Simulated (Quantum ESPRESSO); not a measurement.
# Structure of Al₂ZnSe₄

Al₂ZnSe₄ in the tetragonal space group I4̄, with a = 5.515 Å and c = 10.819 Å. Cell and atoms were relaxed with PBEsol in Quantum ESPRESSO.

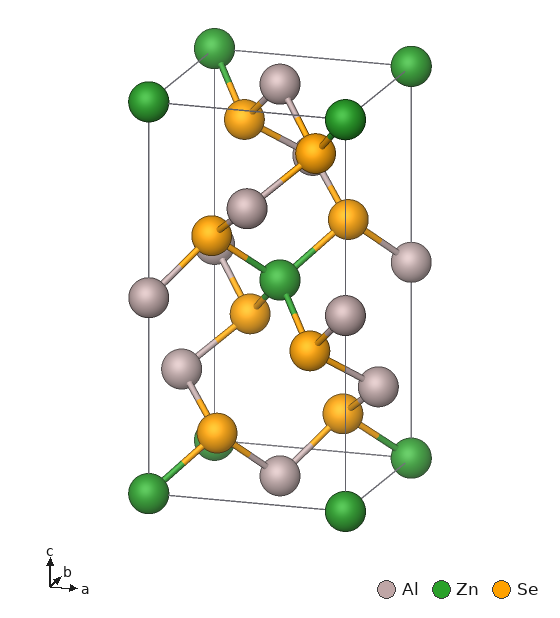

The picture shows more atoms than one cell owns: a corner is shared by eight cells, an edge by four and a face by two. That gives:

| element | place | drawn | share of each | atoms |
| --- | --- | --- | --- | --- |
| Al | on an edge | 4 | 1/4 | 1 |
| Al | on a face | 6 | 1/2 | 3 |
| Zn | at a corner | 8 | 1/8 | 1 |
| Zn | inside | 1 | 1 | 1 |
| Se | inside | 8 | 1 | 8 |

So the cell holds 4 Al, 2 Zn and 8 Se, which is two formula units of Al₂ZnSe₄.

Its volume is 329.04 Å³ and the atoms in it weigh 870.45 u, so the density is 870.45 × 1.6605 / 329.04 = 4.39 g/cm³.

Measured cost: 11 min on 4 MPI ranks of Arm Neoverse V1, shared host (Quantum ESPRESSO's pw.x, cell relaxation, PBEsol, Al2ZnSe4, 7 atoms, k-mesh 6×6×6, cutoff 612.3 eV).

[This study's Quantum ESPRESSO runs used version 7.5.]
